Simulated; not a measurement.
# Simulated XPS, UPS and emission spectra of RbNO3, part 2 of 3

What would valence photoemission of RbNO3 look like, and what sets its shape?

DFT, PBEsol, plane-wave PAW, default files, scalar-relativistic (the session's first sound run).

So far. Step 2 (Self-consistent run, DOS and bands): At this level the gap is 3.03 eV on the path.

### 3. With spin–orbit coupling

This step: DFT, PBEsol, plane-wave PAW, default files, with spin-orbit coupling.

Spin–orbit coupling splits and shifts levels of heavy atoms, so the bands are solved again with spinors.

Input file input.yaml:

```yaml
crystal:
  lattice:
    - [2.8197236477, 1.627968207, 3.4602663446]
    - [-2.8197236477, 1.627968207, 3.4602663446]
    - [0.0, -3.255936414, 3.4602663446]
  atoms:
    - { symbol: Rb, position: [0.505086, 0.505086, 0.505086] }
    - { symbol: O, position: [0.0951, 0.0951, 0.705558] }
    - { symbol: O, position: [0.705558, 0.0951, 0.0951] }
    - { symbol: O, position: [0.0951, 0.705558, 0.0951] }
    - { symbol: "N", position: [0.966257, 0.966257, 0.966257] }
kpoints:
  mp_grid: { grid: [6, 6, 6] }
  band_path:
    path:
      - [[0.0, 0.0, 0.0], [0.5, 0.5, 0.5], [0.685769, 0.314231, 0.5]]
      - [[0.5, -0.314231, 0.314231], [0.5, 0.0, 0.0], [0.0, 0.0, 0.0], [0.407116, -0.407116, 0.0]]
      - [[0.592884, 0.0, 0.407116], [0.5, 0.0, 0.5], [0.0, 0.0, 0.0]]
    npoints: 12
scf:
  occupations: { method: fermi_dirac, width: 0.02 }
  n_extra_bands: 28
hamiltonian:
  xc: pbesol
  pseudopotentials: { kind: paw_fr }
output:
  forces: true
  stress: true
  dos:
    projected: true
    de: 0.05
    e_range: [-30, 12]
    nscf_kmesh: { grid: [10, 10, 10] }
    method: { smearing: { sigma: 0.08, scheme: gaussian } }
  fatbands: true
magnetization:
  noncollinear: true
  spin_orbit: true
```

On the command line:

```sh
dft run input.yaml --threads 2 --pin off --max-ram 4096MiB --backend cpu --events-out ev --progress --plain --runs-dir out
```

Numbers of over 12 decimals in the logs are rounded to 6 here.

The program printed:

```text
[...]
non-collinear run that drives no moment, with spin-orbit: no starting moment large enough to seed its density (crystal.atoms[].spin), no starting occupations that ask for one, no magnetisation constraint and no magnetic field, so the semilocal B_xc is pinned to zero
Crystal: 5 atoms, lattice volume = 95.304 Å³
Basis set: ecut = 420 eV, 1883 PW (Γ), exchange–correlation on 64×64×64 points (8 copies of the dense FFT grid, shifted against one another)
Bands: 60, of which v1, the nominal top of the filled ones, is band 32 counted from 1 (31 counted from 0)
Symmetry: 6 space group operations + 6 with time reversal
[...]
k-points: 32 of 216 (time reversal used)
Projection manifold: j_resolved (fully-relativistic pseudo-atomic orbitals)
[...]
SCF iter   1: F=—  HF=-5280.236937 eV  |F-HF|=—  |Δ(HF+E_count)|=         —  Δρ=9.29e-2  dr2=1.16e1  dr2_m=0.00e0 (ungated)  ethr=3.10e-3  |M|=0.00e0 ∫|m|=0.00e0 μB  |m|>n=0.0e0 m-floor=0.0e0 τ_xc=0.0e0  β_m=0.30  ⟨swp⟩=7.1  Hψ=10428  notcnv=0  defer=380
[...]
spin=Noncollinear: Resta preconditioning applied to the charge; magnetization (m_x, m_y, m_z) channels mix plain (no charge-response kernel on spin).
SCF iter   2: F=—  HF=-5277.433730 eV  |F-HF|=—  |Δ(HF+E_count)|=    2.80e0  Δρ=5.06e-2  dr2=2.93e0  dr2_m=0.00e0 (ungated)  ethr=3.10e-3  |M|=0.00e0 ∫|m|=0.00e0 μB  |m|>n=0.0e0 m-floor=0.0e0 τ_xc=0.0e0  β_m=0.42  ⟨swp⟩=3.0  Hψ=3355  notcnv=0  defer=756
[...]
SCF iter   9: F=-5276.312813 eV  HF=-5276.312813 eV  |F-HF|=4.67e-9  |Δ(HF+E_count)|=   3.03e-7  Δρ=2.78e-6  dr2=4.59e-9  dr2_m=0.00e0 (ungated)  ethr=3.13e-10  |M|=0.00e0 ∫|m|=0.00e0 μB  |m|>n=0.0e0 m-floor=0.0e0 τ_xc=0.0e0  ⟨swp⟩=14.0  Hψ=13658  notcnv=0
SCF 1 converged in 9 iterations: F = -5276.312813 eV  dr2 = 4.59e-9
[...]
NSCF: frozen V_eff on 87 k-points
[...]
SCF converged after 9 iterations
Magnetization: |M| = 0.0000 μB,  M = (+0.0000, +0.0000, +0.0000) μB
Absolute magnetization: 0.0000 μB (∫|m|)
  site 0: m = (+0.0000, +0.0000, +0.0000) μB, |m| = 0.0000 μB  (R = 1.21 Å)
  site 1: m = (+0.0000, +0.0000, +0.0000) μB, |m| = 0.0000 μB  (R = 0.52 Å)
  site 2: m = (+0.0000, +0.0000, +0.0000) μB, |m| = 0.0000 μB  (R = 0.52 Å)
  site 3: m = (+0.0000, +0.0000, +0.0000) μB, |m| = 0.0000 μB  (R = 0.52 Å)
  site 4: m = (+0.0000, +0.0000, +0.0000) μB, |m| = 0.0000 μB  (R = 0.52 Å)
Free energy (F): -5276.312813 eV
[...]
Internal energy: -5276.312813 eV  (E = F + TS)
E sigma→0 (E₀):  -5276.312813 eV
Fermi energy:    2.953848 eV
[...]
--- Forces (eV/Å), atoms counted from 1 ---
  atom   1  Rb     0.00000000     0.00000000     0.10879213
  atom   2  O      0.00000000    -0.68960528    -0.02206758
  atom   3  O      0.59721569     0.34480264    -0.02206758
  atom   4  O     -0.59721569     0.34480264    -0.02206758
  atom   5  N     -0.00000000     0.00000000    -0.04260373
  max |Σ_I F_I| component: 1.43e-5 eV/Å
--- Stress (GPa, compression-positive) ---
       -2.819379       0.000000      -0.000000
        0.000000      -2.819379       0.000000
       -0.000000       0.000000      -0.641814
  P = ⅓ Tr σ = -2.0935 GPa (-20.935 kbar)
--- Band table (eV; the first three rows and the last of 32) ---
  k-point 0: bands = [... 28 lower, -0.4351, -0.4351, 1.3754, 1.3754, 4.9201, 4.9201, 6.1139, 6.1139, ... 24 higher]
  k-point 1: bands = [... 28 lower, -0.3773, -0.3732, 1.3179, 1.3186, 4.8919, 4.8925, 6.4781, 6.4791, ... 24 higher]
  k-point 2: bands = [... 28 lower, -0.3000, -0.2984, 1.2045, 1.2051, 4.8641, 4.8650, 7.3341, 7.3371, ... 24 higher]
  k-point 31: bands = [... 28 lower, -0.1651, -0.1651, 1.4279, 1.4279, 4.4584, 4.4584, 8.3547, 8.3547, ... 24 higher]
```

It took 3 min on 2 threads of Arm Neoverse V1, shared host; peak memory 0.84 GiB; 5.9 min of CPU time.

Numbers from this step:

```yaml
free_energy: -5276.3128 eV
```

Electronic bands along the path, in eV, zero at the valence-band maximum; v1 is the highest filled band, c1 the lowest empty one:

```tsv
point	v4	v3	v2	v1	c1	c2	c3	c4
Γ	-1.86	-1.86	-0.05	-0.05	3.49	3.49	4.69	4.69
T	-1.59	-1.59	0.00	0.00	3.03	3.03	6.93	6.93
H2	-1.62	-1.62	-0.14	-0.14	3.29	3.30	7.09	7.10
jump to H0	-1.62	-1.62	-0.14	-0.14	3.29	3.30	7.09	7.10
L	-1.68	-1.68	-0.28	-0.28	3.43	3.43	6.59	6.59
Γ	-1.86	-1.86	-0.05	-0.05	3.49	3.49	4.69	4.69
S0	-1.63	-1.63	-0.23	-0.22	3.44	3.44	6.83	6.84
jump to S2	-1.63	-1.63	-0.23	-0.22	3.44	3.44	6.83	6.84
F	-1.62	-1.62	-0.19	-0.19	3.43	3.43	6.85	6.85
Γ	-1.86	-1.86	-0.05	-0.05	3.49	3.49	4.69	4.69
```

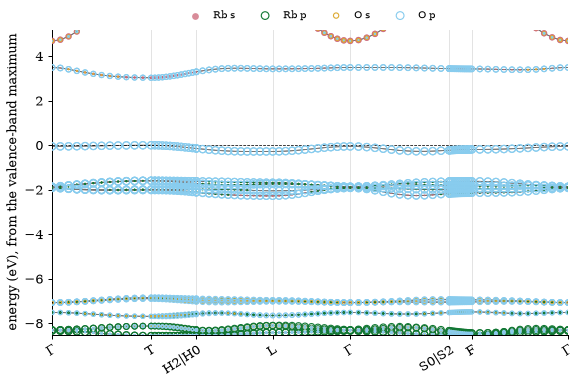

Electronic bands along the path; dots are coloured as in the legend, and their area grows with the weight.

The DOS has structure finer than the step of the table below, so its rows give means over 2.5 eV, whole bins alone (the curve runs from -27.1 to 13.3 eV). Peaks (eV: height): total -19.90: 24.3, -7.00: 18.9, -2.00: 13.9, -1.70: 16.3; O 2p -7.00: 9.70, -2.00: 13.6, -1.70: 16.0, -0.20: 8.36; Rb 4p -9.70: 2.21, -9.10: 6.34, -8.40: 8.27, -7.00: 1.30; O 2s -25.40: 4.74, -19.90: 14.6, -9.60: 1.89, -7.00: 4.78; N 2p -19.90: 8.28, -7.60: 5.32, -7.00: 2.74, 3.40: 2.90.

* holds the states left over by the projection beside any projected weight of its own. DOS against E, zero at the valence-band maximum; means over each step; 7 of 9 lines; values in states/eV/cell:

```tsv
E (eV)	total	O 2p	Rb 4p	O 2s	N 2p	Rb 5p*	N 2s
-25.0	1.60	0.136	1.7e-4	0.317	7.9e-4	0	0.329
-22.5	0	0	0	0	0	0	0
-20.0	1.60	0.0788	6.5e-4	0.958	0.545	0	5.2e-6
-17.5	0	0	0	0	0	0	0
-15.0	0	0	0	0	0	0	0
-12.5	0	0	0	0	0	0	0
-10.0	1.60	0.277	0.866	0.340	0.00896	0.00812	0.0765
-7.5	4.00	1.24	1.50	0.488	0.709	0.0345	0.0126
-5.0	0	0	0	0	0	0	0
-2.5	3.20	3.11	0	0.00154	0.00144	0.0587	2.2e-5
0.0	0.800	0.794	0	1.4e-4	8.8e-5	0.00557	2.9e-5
2.5	0.800	0.453	0	0.00115	0.293	0.0309	7.5e-5
5.0	0.222	0.0132	0	0.0261	0.00202	0.0173	0.00457
7.5	2.03	0.168	0	0.0581	0.0589	1.27	0.130
10.0	3.90	0.289	0	0.0404	0.0812	3.14	0.195
```

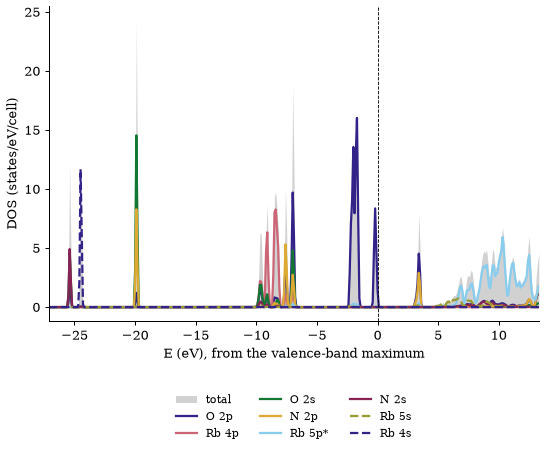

DOS against E.

This run's widths, added to any smearing of the DOS itself: Gaussian 0.2 eV, Lorentzian 0.05 eV plus 0.03 an eV of depth. Intensity against binding energy, zero at the valence-band maximum; values in % of the maximum within 13 eV:

```tsv
binding energy (eV)	150 eV	1486.7 eV	2984.3 eV	5950 eV
0.0	21.2	2.28	0.972	0.499
2.5	7.56	1.05	0.587	0.442
5.0	0.800	0.802	0.736	0.717
7.5	27.0	18.6	16.9	16.2
10.0	9.52	15.7	14.6	14.1
12.5	0.409	0.692	0.664	0.677
15.0	0.335	0.437	0.414	0.443
17.5	0.888	0.881	0.768	0.790
20.0	34.9	28.7	22.0	19.1
22.5	1.35	2.40	2.79	3.88
25.0	13.6	23.5	27.2	37.9
```

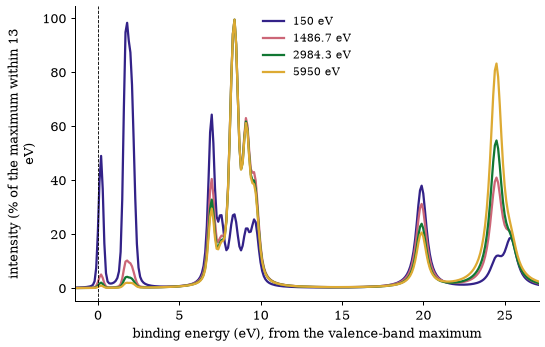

Intensity, plotted against binding energy.

Spectra as before, but with a recipe of its own (widths, and in some runs the light), which changes peak heights and what is resolved: Gaussian 0.2 eV, Lorentzian 0.05 eV plus 0.03 times the binding energy, linear light, analyser at 54.7°, Fermi edge at 77 K; some photon energies differ too.

Side by side:

```tsv
quantity	this run	base run	difference
gap on the path (eV)	3.0305	3.0304	1.0e-4
least direct gap on the path (eV)	3.0305	3.0304	1.0e-4
gap on the k-mesh (eV)	3.0305	3.0304	5.9e-5
```

### 4. With LDA

This step: DFT, LDA, plane-wave PAW, default files, scalar-relativistic.

The run is repeated with LDA on the same cell, to see how much the levels hang on the functional.

Edit input.yaml of step 3 so:

```diff
@@ -21,6 +21,6 @@
   occupations: { method: fermi_dirac, width: 0.02 }
-  n_extra_bands: 28
+  n_extra_bands: 14
 hamiltonian:
-  xc: pbesol
-  pseudopotentials: { kind: paw_fr }
+  xc: lda
+  pseudopotentials: { kind: paw }
 output:
@@ -33,6 +33,2 @@
     nscf_kmesh: { grid: [10, 10, 10] }
-    method: { smearing: { sigma: 0.08, scheme: gaussian } }
   fatbands: true
-magnetization:
-  noncollinear: true
-  spin_orbit: true
```

The program printed:

```text
[...]
Crystal: 5 atoms, lattice volume = 95.304 Å³
Basis set: ecut = 420 eV, 1883 PW (Γ)
Bands: 30, of which v1, the nominal top of the filled ones, is band 16 counted from 1 (15 counted from 0)
Symmetry: 6 space group operations
[...]
k-points: 32 of 216 (time reversal used)
[...]
SCF iter   1: F=—  HF=-5207.852565 eV  |F-HF|=—  |Δ(HF+E_count)|=         —  Δρ=8.11e-3  dr2=5.27e-2  ethr=1.77e-3  ⟨swp⟩=6.2  Hψ=4930  notcnv=0  defer=20
[...]
SCF iter   7: F=-5207.836911 eV  HF=-5207.836911 eV  |F-HF|=9.88e-9  |Δ(HF+E_count)|=   1.37e-7  Δρ=2.88e-6  dr2=8.04e-9  ethr=3.13e-10  ⟨swp⟩=9.5  Hψ=5012  notcnv=0
SCF 1 converged in 7 iterations: F = -5207.836911 eV  dr2 = 8.04e-9
[...]
SCF converged after 7 iterations
Free energy (F): -5207.836911 eV
[...]
Internal energy: -5207.836911 eV  (E = F + TS)
E sigma→0 (E₀):  -5207.836911 eV
Fermi energy:    2.607761 eV
[...]
--- Forces (eV/Å), atoms counted from 1 ---
  atom   1  Rb    -0.00000000     0.00000000     0.05449991
  atom   2  O      0.00000000    -1.23030910     0.00033442
  atom   3  O      1.06547893     0.61515455     0.00033442
  atom   4  O     -1.06547893     0.61515455     0.00033442
  atom   5  N     -0.00000000     0.00000000    -0.05552150
  max |Σ_I F_I| component: 1.83e-5 eV/Å
--- Stress (GPa, compression-positive) ---
       -6.272025       0.000000      -0.000000
        0.000000      -6.272025       0.000000
       -0.000000       0.000000      -2.131727
  P = ⅓ Tr σ = -4.8919 GPa (-48.919 kbar)
--- Band table (eV; the first three rows and the last of 32) ---
  k-point 0: bands = [... 12 lower, -0.7893, -0.7531, -0.7531, 1.0841, 4.5553, 5.5288, 8.9925, 8.9925, ... 10 higher]
  k-point 1: bands = [... 12 lower, -0.8561, -0.7070, -0.6889, 1.0249, 4.5231, 5.8994, 8.8291, 9.1736, ... 10 higher]
  k-point 2: bands = [... 12 lower, -0.9164, -0.6348, -0.6128, 0.9072, 4.4968, 6.7525, 8.4741, 9.5786, ... 10 higher]
  k-point 31: bands = [... 12 lower, -0.8869, -0.4746, -0.4746, 1.1384, 4.0565, 7.8331, 9.0022, 9.9591, ... 10 higher]
```

Run time: 28 s. Hardware: 2 threads; peak memory 0.41 GiB.

This step gave:

```yaml
free_energy: -5207.8369 eV
fermi_energy: 2.608 eV
pressure: -4.892 GPa
gap_on_the_k_mesh: 2.918 eV
share_of_occupied_states_in_no_projected_shell: 0.0067 of the occupied states in the window
gap_on_the_path: 2.918 eV
least_direct_gap_on_the_path: 2.918 eV
```

Electronic bands along the path, in eV, zero at the valence-band maximum; v1 is the highest filled band, c1 the lowest empty one:

```tsv
point	v4	v3	v2	v1	c1	c2
Γ	-1.93	-1.89	-1.89	-0.05	3.42	4.39
T	-2.02	-1.61	-1.61	0.00	2.92	6.70
H2	-2.01	-1.74	-1.64	-0.15	3.21	6.81
jump to H0	-2.01	-1.74	-1.64	-0.15	3.21	6.81
L	-2.08	-1.75	-1.70	-0.29	3.35	6.28
Γ	-1.93	-1.89	-1.89	-0.05	3.42	4.39
S0	-2.01	-1.82	-1.65	-0.23	3.36	6.54
jump to S2	-2.01	-1.82	-1.65	-0.23	3.36	6.54
F	-1.97	-1.85	-1.64	-0.20	3.35	6.55
Γ	-1.93	-1.89	-1.89	-0.05	3.42	4.39
```

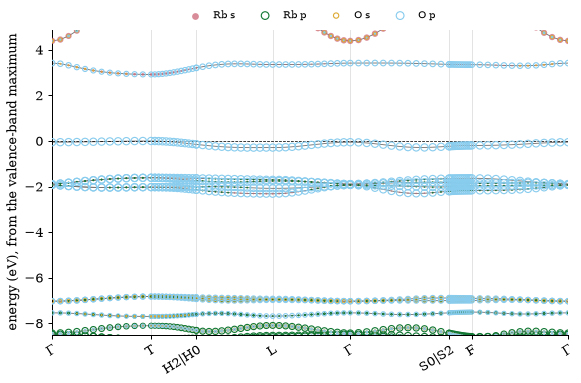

Electronic bands along the path; dots are coloured as in the legend, and their area grows with the weight.

The DOS has structure finer than the step of the table below, so its rows give means over 2.5 eV, whole bins alone (the curve runs from -26.7 to 13.1 eV). Peaks (eV: height): total -25.20: 20, -19.70: 31.3, -8.60: 22.5, -6.90: 21.3; O 2p -6.90: 11.0, -2.00: 18.6, -1.80: 17.8, -0.20: 10.0; Rb 4p -8.60: 20.3, -8.30: 5.59; O 2s -25.20: 7.82, -19.70: 18.4, -9.50: 2.46, -6.90: 5.74; N 2p -19.70: 10.9, -7.60: 8.44, -6.90: 3.01, 3.40: 3.25.

* holds the states left over by the projection beside any projected weight of its own. The DOS by E, zero at the valence-band maximum; means over each step; 7 of 9 lines; values in states/eV/cell:

```tsv
E (eV)	total	O 2p	Rb 4p	O 2s	N 2p	Rb 5p*	N 2s
-25.0	1.60	0.139	1.8e-4	0.315	8.0e-4	0	0.329
-22.5	0	0	0	0	0	0	0
-20.0	1.60	0.0839	6.6e-4	0.941	0.556	0	0
-17.5	0	0	0	0	0	0	0
-15.0	0	0	0	0	0	0	0
-12.5	0	0	0	0	0	0	0
-10.0	0.950	0.239	0.317	0.290	0.00759	0.00733	0.0637
-7.5	4.65	1.28	2.05	0.551	0.702	0.0362	0.0217
-5.0	0	0	0	0	0	0	0
-2.5	3.20	3.11	0	0.00175	0.00170	0.0615	2.4e-5
0.0	0.800	0.794	0	1.5e-4	9.4e-5	0.00593	3.0e-5
2.5	0.800	0.451	0	0.00143	0.290	0.0331	8.3e-5
5.0	0.353	0.0217	0	0.0327	0.00389	0.0593	0.00719
7.5	2.26	0.179	0	0.0568	0.0650	1.52	0.139
10.0	3.74	0.277	0	0.0407	0.0785	3.03	0.188
```

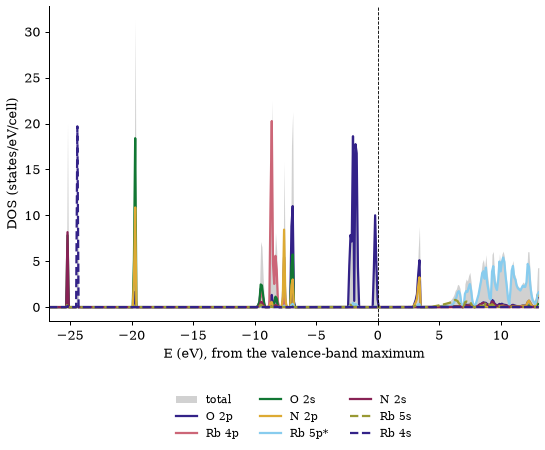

DOS, plotted against E.

This run's widths, added to any smearing of the DOS itself: Gaussian 0.15 eV, Lorentzian 0.2 eV plus 0.05 an eV of depth. The intensity by binding energy, zero at the valence-band maximum; values in % of the maximum within 13 eV:

```tsv
binding energy (eV)	60 eV	900 eV	1486.7 eV	8047.8 eV
0.0	24.0	4.58	2.33	0.552
2.5	19.3	4.09	2.26	0.902
5.0	1.73	2.06	1.81	1.61
7.5	25.7	26.3	23.4	20.7
10.0	4.66	13.4	12.2	11.0
12.5	0.552	1.45	1.34	1.35
15.0	0.432	0.997	0.880	0.951
17.5	1.09	2.21	1.80	1.70
20.0	11.9	22.0	16.9	11.8
22.5	1.19	4.58	4.51	8.94
25.0	5.92	22.5	21.7	41.2
```

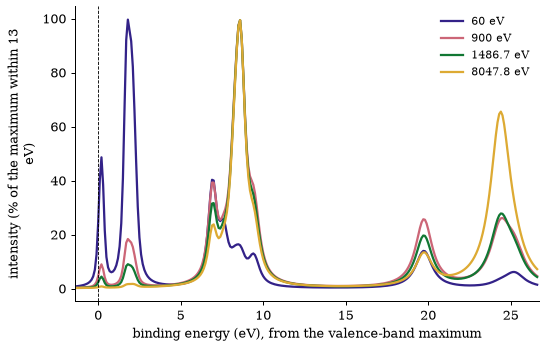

Intensity, plotted against binding energy.

Spectra as before, but with a recipe of its own (widths, and in some runs the light), which changes peak heights and what is resolved: Gaussian 0.15 eV, Lorentzian 0.2 eV plus 0.05 times the binding energy, unpolarised light, analyser at 54.7°, Fermi edge at 300 K; some photon energies differ too.

The two runs compared:

```tsv
quantity	this run	base run	difference
gap on the path (eV)	2.9182	3.0304	-0.112
least direct gap on the path (eV)	2.9182	3.0304	-0.112
gap on the k-mesh (eV)	2.9182	3.0304	-0.112
```

One result that differs is the gap on the k-mesh, 2.92 eV against 3.03 eV.

At this level the gap is 2.92 eV on the path.

(Part 2 of 3 ends here.)

[Logs are printed without paths, hosts, clocks, repeated set-up lines and the standing remarks that a program may print on its own settings, such as how far it seeks lower states.]

[Hosts, paths, dates, database ids (printed as entryN), source tags and the programs' standing remarks are cut or masked in the printed files.]

[Maps of the electrostatic potential energy from the program leave out the sawtooth potential of an applied field or a dipole correction, so their vacuum need not be flat; work functions include it.]

[Peak lists hold at most the 14 tallest peaks of each spectrum; further lines can be left out.]
